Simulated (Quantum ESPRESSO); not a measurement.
# Atoms in V₂CoO₆

V₂CoO₆ (space group C2/m, No. 12), with a = 9.085 Å, b = 3.424 Å, c = 6.362 Å and β = 113.3°. Cell and atoms were relaxed with LDA in Quantum ESPRESSO.

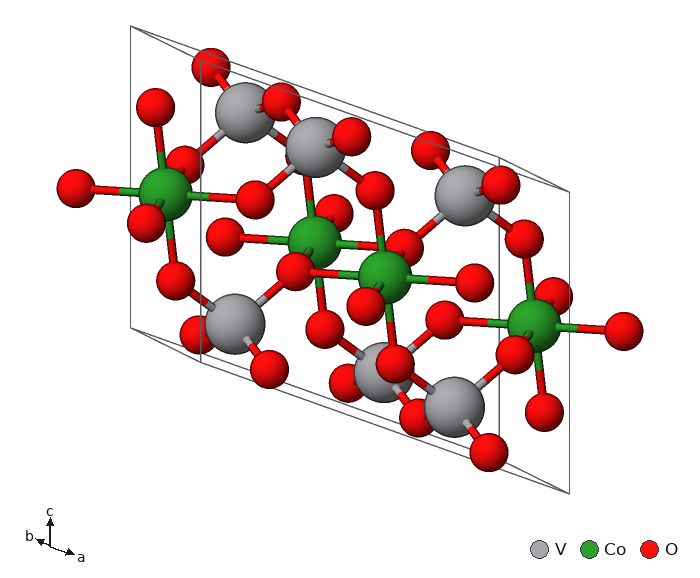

Thin lines mark the conventional cell. Atoms beyond the cell are drawn where they complete the neighbours of those inside.

Each V has four O neighbours, two at 1.68–1.70 Å and two at 1.81 Å. Around each Co lie six O, two at 1.86 Å and four at 2.11 Å. The bonds drawn link the atoms into layers; none run from one layer to the next.

With 2 formula units in a cell of 181.7 Å³ the density is 4.69 g/cm³. The structure is taken as given: this run doesn't tell whether it is the form that the compound takes at room conditions.

Run time: 50 min on 4 MPI ranks of Arm Neoverse V1, shared host (Quantum ESPRESSO's pw.x, cell relaxation, LDA, spin-polarised, V2CoO6, 9 atoms, k-mesh 6×6×4, cutoff 612.3 eV).

[This study's Quantum ESPRESSO runs used version 7.5.]
